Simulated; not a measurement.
## C_Sn in SnO2 (P4_2/mnm): charge-transition levels and formation energies

Wanted: the transition levels of a substitutional impurity in SnO2 (P4_2/mnm), from a cell of 72 host atoms with 1 Sn taken out and 1 C put in.

Method: place-levels on r2SCAN runs: charge-transition levels and formation energies with image-charge correction and potential alignment at the atomic sites; PAW set soft_1.

The experiments to compare with:

For SnO2, rutile (bulk crystal), “Study on the Photocatalytic Properties of Flower-Shaped SnO2” (2022, pmc:9565917) quotes earlier work: band gap (experimental gap quoted from earlier work) 3.6 eV [literature value quoted in passing in the paper's theory part; sample, method and …].

## Step 1: The starting structure

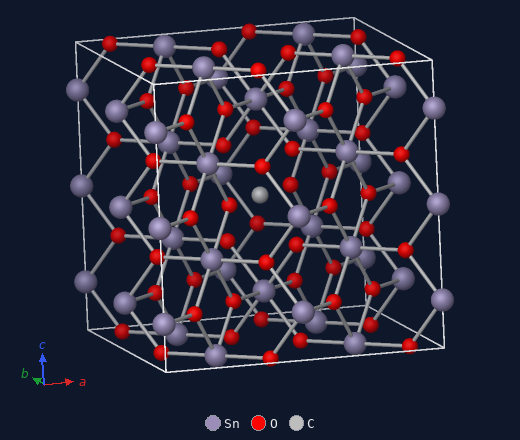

Start, viewed from a free direction; tin purple, oxygen red, carbon light grey. Some periodic images of atoms are drawn too.

The cell holds 72 atoms: 23 Sn, 48 O and 1 C. Its edges and angles: a = 9.516 Å, b = 9.516 Å, c = 9.602 Å, α = 90.0°, β = 90.0°, γ = 90.0°. It derives from SnO2 (space group P4_2/mnm). Nearest the centre at fractional (0.500, 0.500, 0.667): C68 at 0.00 Å, O71 at 2.06 Å, O18 at 2.06 Å, O28 at 2.07 Å, O45 at 2.07 Å, O34 at 2.07 Å, O51 at 2.07 Å, Sn62 at 3.20 Å.

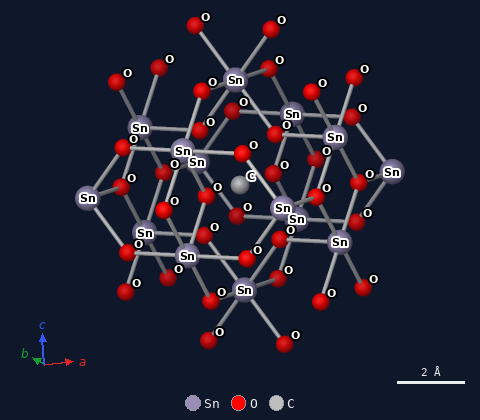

The atoms within 5 Å of the centre.

Known beforehand: the electronic dielectric constant, (4.60, 4.60, 4.91), and the static one, (13.48, 13.48, 10.42), from a response run on this crystal (DFPT, PBEsol) at that run's own cell.

The cell's shortest repeat is 9.5 Å.

## Step 2: Charge states

A transition level is the Fermi level at which two charge states cost the same, so each charge needs its own total energy, at its own relaxed structure.

Each atom starts 0.05 Å or so off its site in a random direction: a symmetric start keeps its symmetry, and would miss off-centre moves and Jahn–Teller distortions. Forces are taken at one point at (¼, ¼, ¼). The cell holds 1 electron more than the neutral one, with a uniform background that keeps it neutral on the whole. The electron count is odd, so at least one spin is unpaired; this run locks the moment at 1 μB.

The sampling was tested on the host first: at the k-points planned (1x1x1 shifted 0.25 0.25 0.25) its energy lies 0.000 eV an atom from the dense-mesh value, under the bound of 0.02 eV set for this test; that bounds the host's error, not the defect's.

One state's input; the others differ in charge, spin, start and seed, and in occupations where the table says so.

The input, qm1_M1.relax/input.yaml:

```yaml
crystal:
  lattice:
    - [9.51550307, 0.0, 0.0]
    - [0.0, 9.51550307, 0.0]
    - [0.0, 0.0, 9.60204439]
  atoms:
    - { symbol: Sn, position: [0.25, 0.25, 0.16666667] }
    - { symbol: Sn, position: [0.0, 0.0, 0.0] }
[... 4 atom lines left out ...]
    - { symbol: Sn, position: [0.25, 0.25, 0.5] }
[... 5 atom lines left out ...]
    - { symbol: Sn, position: [0.25, 0.25, 0.83333333] }
[... 4 atom lines left out ...]
    - { symbol: O, position: [0.34702862, 0.34702862, 0.66666667] }
[... 6 atom lines left out ...]
    - { symbol: Sn, position: [0.25, 0.75, 0.5] }
[... 2 atom lines left out ...]
    - { symbol: O, position: [0.40297138, 0.59702862, 0.5] }
[... 2 atom lines left out ...]
    - { symbol: Sn, position: [0.25, 0.75, 0.83333333] }
[... 2 atom lines left out ...]
    - { symbol: O, position: [0.40297138, 0.59702862, 0.83333333] }
    - { symbol: O, position: [0.15297138, 0.65297138, 0.66666667] }
    - { symbol: O, position: [0.34702862, 0.84702862, 0.66666667] }
[... 6 atom lines left out ...]
    - { symbol: Sn, position: [0.75, 0.25, 0.5] }
[... 1 atom line left out ...]
    - { symbol: O, position: [0.59702862, 0.40297138, 0.5] }
[... 3 atom lines left out ...]
    - { symbol: Sn, position: [0.75, 0.25, 0.83333333] }
[... 1 atom line left out ...]
    - { symbol: O, position: [0.59702862, 0.40297138, 0.83333333] }
[... 1 atom line left out ...]
    - { symbol: O, position: [0.65297138, 0.15297138, 0.66666667] }
    - { symbol: O, position: [0.84702862, 0.34702862, 0.66666667] }
[... 1 atom line left out ...]
    - { symbol: Sn, position: [0.5, 0.5, 0.0] }
[... 4 atom lines left out ...]
    - { symbol: Sn, position: [0.75, 0.75, 0.5] }
    - { symbol: Sn, position: [0.5, 0.5, 0.33333333] }
[... 5 atom lines left out ...]
    - { symbol: C, position: [0.5, 0.5, 0.66666667] }
[... 2 atom lines left out ...]
    - { symbol: O, position: [0.65297138, 0.65297138, 0.66666667] }
    - { symbol: O, position: [0.84702862, 0.84702862, 0.66666667] }
  host:
    repeats: [2, 2, 3]
    atoms:
      - { symbol: Sn, position: [0.5, 0.5, 0.5] }
      - { symbol: Sn, position: [0.0, 0.0, 0.0] }
      - { symbol: O, position: [0.19405723, 0.80594277, 0.5] }
      - { symbol: O, position: [0.80594277, 0.19405723, 0.5] }
      - { symbol: O, position: [0.30594277, 0.30594277, 0.0] }
      - { symbol: O, position: [0.69405723, 0.69405723, 0.0] }
total_charge: -1
basis:
  ecutwfc: 500
  xc_grid: 2
hamiltonian:
  xc: r2scan
  pseudopotentials: { kind: paw, paw: { folder: soft_1 } }
kpoints:
  mp_grid: { grid: [1, 1, 1], shift: [0.25, 0.25, 0.25] }
magnetization:
  spin_polarized: true
  initial_magnetization: 1
  spin_locking: { lock_magnetization: hard }
scf:
  occupations: { method: fixed }
  max_iter: 60
output:
  forces: true
  charged_corrections:
    epsilon: [4.6, 4.6, 4.91]
    static_epsilon: [13.48, 13.48, 10.42]
    defect_position: [0.5, 0.5, 0.666667]
relax:
  f_tol: 0.02
  max_steps: 80
  random_displacement: { amplitude: 0.05, seed: 6027 }
checkpoint:
  write: "../qm1_M1.relax.run"
  compress: false
  write_wavefunctions: true
  write_every: 100000
```

Started as:

```sh
$ dft run input.yaml --threads 4 --pin off --max-ram 15073MiB --backend cpu --events-out ev --progress --plain --runs-dir out
```

The relaxed structure is kept and the sampling changed to a 2×2×2 shifted mesh.

The run of this state that the levels use, under r2SCAN:

The input, qm1_M1.point/input.yaml:

```yaml
crystal:
  checkpoint: "../qm1_M1.relax.run"
  host: checkpoint
total_charge: -1
basis:
  ecutwfc: 500
  xc_grid: 2
hamiltonian:
  xc: r2scan
  pseudopotentials: { kind: paw, paw: { folder: soft_1 } }
kpoints:
  mp_grid: { grid: [2, 2, 2], shift: [0.5, 0.5, 0.5] }
magnetization:
  spin_polarized: true
  initial_magnetization: 1
  spin_locking: { lock_magnetization: hard }
scf:
  occupations: { method: fermi_dirac, width: 0.01 }
  max_iter: 60
output:
  forces: true
  eigenvalues: true
  charged_corrections:
    epsilon: [4.6, 4.6, 4.91]
    static_epsilon: [13.48, 13.48, 10.42]
    defect_position: [0.5, 0.5, 0.666667]
  eigenstates: { localisation: true }
  populations: true
  efg: {}
  band_densities: [{ bands: [v1, v1] }, { bands: [c1, c1] }]
  write_density: true
  write_potential: true
  volumetric_format: npy
  elf: true
checkpoint:
  read: "../qm1_M1.relax.run"
  write: "../qm1_M1.point.run"
  compress: false
  write_wavefunctions: false
  write_every: 100000
```

Relaxations under r2SCAN at one point at (¼, ¼, ¼); times on 4 threads of Arm Neoverse V1, shared host:

```
charge  moment (μB)  occupations    outcome  steps  largest displacement against the far atoms (Å)     time
    −1            1        fixed  converged     20                                            1.18   25 min
     0            0        fixed  converged     14                                            1.20  8.3 min
    +1            1        fixed  converged     15                                            1.24   22 min
```

Single points under r2SCAN at a 2×2×2 shifted mesh; times on 4 threads of Arm Neoverse V1, shared host:

```
charge  moment (μB)  occupations    outcome     time
    −1            1  fermi-dirac  converged  8.3 min
     0            0  fermi-dirac  converged  3.4 min
    +1            1  fermi-dirac  converged  9.2 min
```

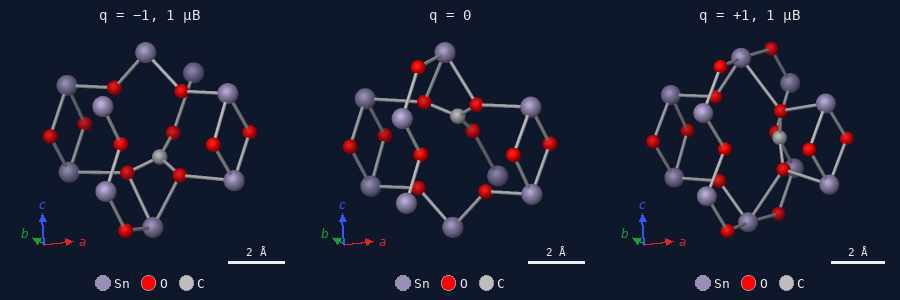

The structures near the centre after relaxation with r2SCAN, by charge.

Distances (Å) from C68 to the nearest atoms after relaxation with r2SCAN:

```
charge  moment (μB)      1.      2.      3.       4.      5.       6.
    −1            1  O 1.27  O 1.31  O 1.31  Sn 2.56  O 2.65  Sn 2.86
     0            0  O 1.27  O 1.31  O 1.31  Sn 2.55  O 2.64  Sn 2.83
    +1            1  O 1.29  O 1.29  O 1.31   O 2.69  O 2.91   O 2.91
```

## Step 3: place-levels, r2SCAN

A charged cell interacts with its images and the background, and its potential has another zero than the host's. place-levels removes the first by a point-charge model, screened by the static dielectric constant since the ions have relaxed around the charge, and the second by comparing potentials at atoms far from the defect.

The host is a run of the defect-free crystal in the same cutoffs, grids and k-points, so that basis and sampling errors cancel in part in the differences. The host is run in a cell of 6 atoms on a matching mesh. Its band edges are searched through the zone by a band path, so the gap is smaller than, or equal to, that on the mesh. Chemical potentials are energies per atom of Sn (alpha-Sn (diamond)) and C (diamond), run with the same functional and cutoff. Carbon is taken as diamond, which semilocal functionals can put about 0.1 eV an atom over graphite.

The input, levels.point.yaml:

```yaml
host:
  run: host.point.run
states: [qm1_M1.point.run, q0.point.run, qp1_M1.point.run]
geometry_from:
  qm1_M1.point.run: qm1_M1.relax.run
  q0.point.run: q0.relax.run
  qp1_M1.point.run: qp1_M1.relax.run
  host.point.run: host.relax.run
chemical_potentials:
  Sn:
    energy: -6038.703821
    dataset: <sha256 of the dataset>
  C:
    energy: -251.553391
    dataset: "<sha256 of the dataset>"
epsilon: [4.6, 4.6, 4.91]
static_epsilon: [13.48, 13.48, 10.42]
vertical:
  - { from: qm1_M1.point.run, to: qm1_M1.point_neutral.run }
  - { from: qp1_M1.point.run, to: qp1_M1.point_neutral.run }
```

Started as:

```sh
$ dft place-levels levels.point.yaml -- --threads 4 --pin off --max-ram 15073MiB
```

Numbers of over 12 decimals in the logs are rounded to 6 here.

The log of the run:

```text
[... repeated set-up lines and file paths are left out, and long positions are rounded to six places ...]
(+1/0) 0.922 eV above the valence edge, 0.873 eV under the conduction edge
(0/-1) 1.819 eV above the valence edge (+2.734 eV without the band-filling correction), in the conduction band
formation energy of charge +1: +5.602 eV with the Fermi level at the valence edge
formation energy of charge 0: +6.524 eV with the Fermi level at the valence edge
formation energy of charge -1: +8.343 eV with the Fermi level at the valence edge
vertical -1 to 0: no energy, since no alignment is typed
  the change from vertical[0].from (qm1_M1.point.run) to vertical[0].to (qm1_M1.point_neutral.run): by its potential at epsilon [4.6, 4.6, 4.91] it stands at 0.735 0.734 0.453, with an rms radius of about 5.6 Å (3.2 3.2 3.4 Å across the planes of the cell's [...]
vertical +1 to 0: no energy, since no alignment is typed
  the change from vertical[1].from (qp1_M1.point.run) to vertical[1].to (qp1_M1.point_neutral.run): by its potential at epsilon [4.6, 4.6, 4.91] it stands at 0.334 0.329 0.665, with an rms radius of about 1.2 Å (0.0 1.1 0.5 Å across the planes of the cell's [...]
  edges by r2scan, gap 1.795 eV; the host is sampled to repeats of 26.91 Å
  the defect's cells are sampled to repeats of 26.91 Å, like sampling
  charge +1: -166446.9982 eV with its correction of +0.078 eV, at epsilon [13.48, 13.48, 10.42], aligned at sites: -0.4177 eV, mean over 37 atomic sites at or beyond 4.76 Å from the defect at [0.5000, 0.5000, 0.6667], with -0.000000 for the charge's moments [...]
  charge 0: +0.169 eV for its dipole among its images, +0.000 omitted
  charge -1: -166425.4741 eV with its correction of +0.495 eV, at epsilon [13.48, 13.48, 10.42], aligned at sites: -0.3228 eV, mean over 37 atomic sites at or beyond 4.76 Å from the defect at [0.5000, 0.5000, 0.6667], with -0.000000 for the charge's moments [...]
  of states[2] (qp1_M1.point.run): how wide its charge is, is not read beside other atoms or cores, and a band state would take no correction. [...]
  of states[1] (q0.point.run): the far atoms show a dipole or second moment of the defect's charge, for which the correction takes or leaves out 0.169 eV: further moments aren't read, and the relaxed atoms' own pattern can pass for one, so compare a larger [...]
  of states[0] (qm1_M1.point.run): it parts from the run at its places by a charge that spreads by about 3.4 Å along one vector (1.7 Å or more is wide), by its potential at epsilon [4.6, 4.6, 4.91], taken for that of held ions (one typed too small widens it), [...]
  of vertical[0].from (qm1_M1.point.run): its displacements don't fall off away from the defect: farther atoms stand 0.023 Å off the host's places. [...]
  of vertical[0].to (qm1_M1.point_neutral.run): its displacements don't fall off away from the defect: farther atoms stand 0.023 Å off the host's places. [...]
  of vertical[1].from (qp1_M1.point.run): its displacements don't fall off away from the defect: farther atoms stand 0.047 Å off the host's places. [...]
  of vertical[1].to (qp1_M1.point_neutral.run): its displacements don't fall off away from the defect: farther atoms stand 0.047 Å off the host's places. [...]
```

Elapsed: 0.4 s, on 4 threads of Arm Neoverse V1, shared host.

Levels between the charges placed, in eV above the valence top:

```
        gap (eV)  (+1/0)  (0/−1)
r2SCAN      1.80    0.92    1.82
```

Corrections by state:

```
charge  moment (μB)  image terms and alignment (eV)  band filling (eV)                                  ε used  over the lowest of its charge, as the program ranks them, band filling apart (eV)
    +1          1.0                           0.078                  -  principal values (10.42, 13.48, 13.48)                                                                              0.000
     0          0.0                           0.169                  -                                       -                                                                              0.000
    −1          1.0                           0.495             -0.916  principal values (10.42, 13.48, 13.48)                                                                              0.000
```

The charged structures listed were also run neutral, and place-levels reads from each pair, by the potential or the spins, how wide the charge is by which they differ; that can be the carrier of either run.

```
charge  rms radius (Å)  spread where it is widest against the cell (Å)  wide from (Å)  reading
    +1             1.2                                            1.07           1.65   narrow
    −1             5.6                                            3.38           1.66     wide
```

The neutral runs of these pairs need not share the spin of the lowest neutral state, and very wide values only mean spread over the cell.

From the program's caveats on the states, each cut to its opening words:

- charge +1 (1 μB): how wide its charge is, is not read beside other atoms or cores, and a band state would take no correction
- charge +1 (1 μB): its alignment with the host at atomic sites is doubtful: the mean over the far sites moves by +0.0565 eV from their farther parts to their nearer, more than [...]
- charge +1 (1 μB): the far atoms show a dipole or second moment of the defect's charge, for which the correction takes or leaves out 0.324 eV: further moments aren't read, and [...]
- charge +1 (1 μB): its displacements don't fall off away from the defect: farther atoms stand 0.047 Å off the host's places
- charge +1 (1 μB), −1 (1 μB): flagged: stability check not made
- charge 0: the far atoms show a dipole or second moment of the defect's charge, for which the correction takes or leaves out 0.169 eV: further moments aren't read, and [...]
- charge 0: its displacements don't fall off away from the defect: farther atoms stand 0.024 Å off the host's places
- charge −1 (1 μB): it parts from the run at its places by a charge that spreads by about 3.4 Å along one vector (1.7 Å or more is wide), by its potential at epsilon [4.6, 4.6, [...]
- charge −1 (1 μB): a band-filling correction moves a carrier to the host's band edge, which changes its energy by -0.916 eV
- charge −1 (1 μB): the far atoms show a dipole or second moment of the defect's charge, for which the correction takes or leaves out 0.146 eV: further moments aren't read, and [...]
- charge −1 (1 μB): its displacements don't fall off away from the defect: farther atoms stand 0.023 Å off the host's places

Chemical potentials of the elements' reference phases, run alike. Formation energies (elemental references), with the Fermi level at the valence top and at the conduction bottom (gap 1.80 eV):

```
charge  at valence top (eV)  at conduction bottom (eV)  correction included (eV)
    +1                 5.60                       7.40                      0.08
     0                 6.52                       6.52                      0.17
    −1                 8.34                       6.55                     -0.42
```

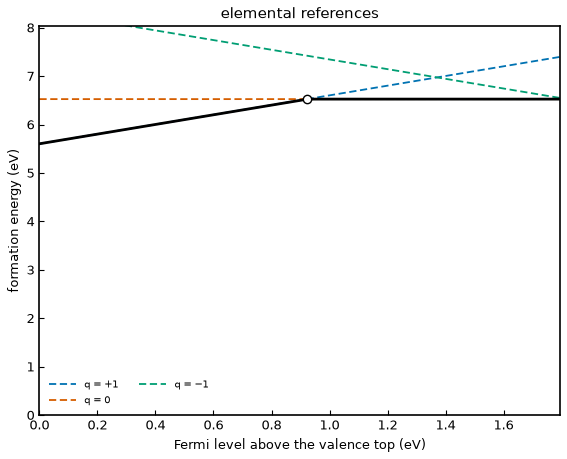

Formation energy against Fermi level; the thick line follows the lowest charge state and circles mark the transition levels.

## Step 4: Effect of the sampling

The relaxations' own energies give the levels at their sampling, for comparison.

The input, levels.relax_mesh.yaml:

```yaml
host:
  run: host.relax.run
states: [qm1_M1.relax.run, q0.relax.run, qp1_M1.relax.run]
chemical_potentials:
  Sn:
    energy: -6038.703821
    dataset: <sha256 of the dataset>
  C:
    energy: -251.553391
    dataset: "<sha256 of the dataset>"
```

Started as:

```sh
$ dft place-levels levels.relax_mesh.yaml -- --threads 4 --pin off --max-ram 15073MiB
```

The log of the run:

```text
(+1/0) 0.922 eV above the valence edge, 0.874 eV under the conduction edge
[...]
formation energy of charge +1: +5.602 eV with the Fermi level at the valence edge
formation energy of charge 0: +6.524 eV with the Fermi level at the valence edge
formation energy of charge -1: +8.337 eV with the Fermi level at the valence edge
  edges by r2scan, gap 1.795 eV; the host is sampled to repeats of 13.46 Å
[... the lines on each state left out ...]
```

The job ended after 0.14 s (4 threads).

Levels between neighbouring charges, in eV above the valence top:

```
                        gap (eV)  (+1/0)  (0/−1)
one point at (¼, ¼, ¼)      1.80    0.92    1.81
  a 2×2×2 shifted mesh      1.80    0.92    1.82
```

Going from one point at (¼, ¼, ¼) to a 2×2×2 shifted mesh moves the levels that carry no band-filling term by up to 0.00 eV and formation energies against the elements by up to 0.01 eV; band-filling terms, which differ between samplings, are in these energies.

## Step 5: What came out

| Quantity | Value |
| --- | --- |
| gap of the host | 1.80 eV (r2SCAN) |
| level (plus 1/0) | 0.92 eV above the valence top |
| level (0/minus 1) | 1.82 eV above the valence top, past the conduction bottom (2.73 eV above the valence top without the band-filling term) |
| lowest of the charges placed, just above the valence top (0.02 eV) | +1 |
| lowest of the charges placed, just below the conduction bottom (0.02 eV) | 0 |
| lowest formation energy at mid-gap of the charges run, elemental references | 6.50 eV |
| standing of these levels | doubtful, see below |

Of the charges placed (−1, 0 and +1), the lowest changes at 0.92 eV (+1/0) above the valence top, in a gap of 1.80 eV. A neutral run at a charged structure lies 0.12 eV below the neutral state placed. Unless it holds a band carrier, charge 0 isn't at its lowest here, and with that energy the steps would read (+1/0) 0.80 eV and (0/−1) 1.94 eV, which can change which charges are lowest. Charges above +1 were not placed, so these runs say nothing of levels that involve them. States placed: +1 at 1 μB; 0 at 0 μB; −1 at 1 μB. Other spin states or structures, where not listed, weren't placed. The program finds carriers beyond a band edge of the host and adds a band-filling term at charge −1 (-0.92 eV); steps to such a charge show no bound level, and a defect level inside a band would be read the same way. At charge −1, 0 and +1 the atom put in ends up to 1.2 Å from its starting place, so the name tells the start alone and the levels can join different sites. C is taken at its element; compounds, which aren't counted here, bound the chemical potentials and would shift these formation energies. Going from one point at (¼, ¼, ¼) to a 2×2×2 shifted mesh moves the levels that carry no band-filling term by up to 0.00 eV and formation energies against the elements by up to 0.01 eV; band-filling terms, which differ between samplings, are in these energies. The program doubts the alignment of potentials for at least one state, a sign that the cell is small. What this leaves open: r2SCAN makes the gap too small and tends to spread out bound carriers; where a gas molecule sets a chemical potential or the host's formation energy, its binding is uncorrected; spin–orbit coupling, which can matter with heavy atoms, is left out.

Comparison with the measured values:

```
                             quantity  measured           r2SCAN
band gap (least gap of the host) (eV)       3.6  1.80 (-1.80 eV)
```

Measured values from pmc:9565917 (2022).

Verdict: The band gap is off by -1.80 eV. Local and semilocal functionals usually give gaps below the measured ones. Spin-orbit coupling, left out here, can change the gap with such heavy elements. Zero-point and thermal motion shift the measured gap.

[Logs are printed without paths, hosts, clocks, repeated set-up lines and the standing remarks that a program may print on its own settings, such as how far it seeks lower states.]

[Hosts, paths, dates, database ids (printed as entryN), source tags and the programs' standing remarks are cut or masked in the printed files.]

[Where a table of states has a column of steps, it counts the stored structures, which are thinned; the runs took as many ionic steps or more.]

[A defect's name tells the site on which it was built; relaxed atoms can leave that site.]

[For some hosts the program warned that the k-mesh of the response run may be too coarse for force constants and the static dielectric constant; such warnings are not shown here.]
